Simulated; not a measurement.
# The crystal structure of SnPS₃

SnPS₃ in the monoclinic space group Pc, with a = 6.496 Å, b = 7.447 Å, c = 11.136 Å and β = 124.4°. Cell and atoms were relaxed with PBEsol.

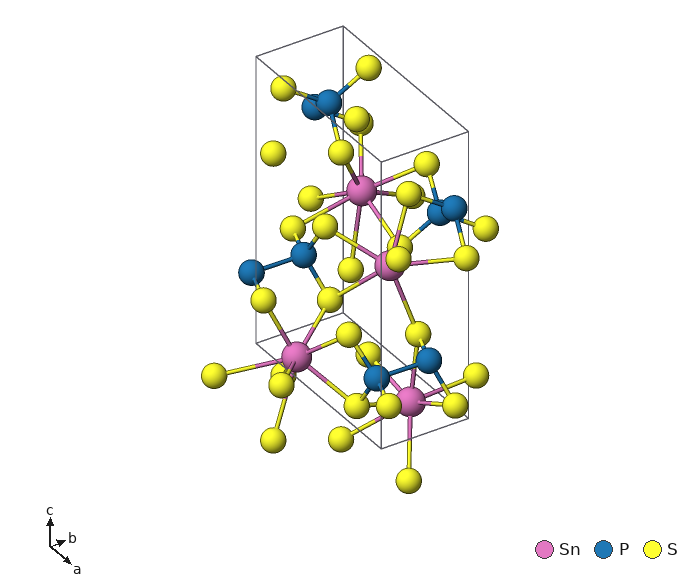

Thin lines mark the conventional cell. Atoms beyond the cell are drawn where they complete the neighbours of those inside.

Of the 4 Sn atoms in the cell, 2 have seven S neighbours, 2.85–3.23 Å away. The other 2 have eight S neighbours, 2.81–3.34 Å away. Around each P lie three S and one P, at the corners of a distorted tetrahedron, 2.03–2.22 Å away. The bonds link all atoms into one three-dimensional net.

With 4 formula units in a cell of 444.3 Å³ the density is 3.68 g/cm³.

The run (cell relaxation, PBEsol, SnPS3, 20 atoms, k-mesh 4×4×4, cutoff 420 eV) took 16 s on 1 × NVIDIA GB200 with 16 threads of Arm Neoverse V2, shared host.
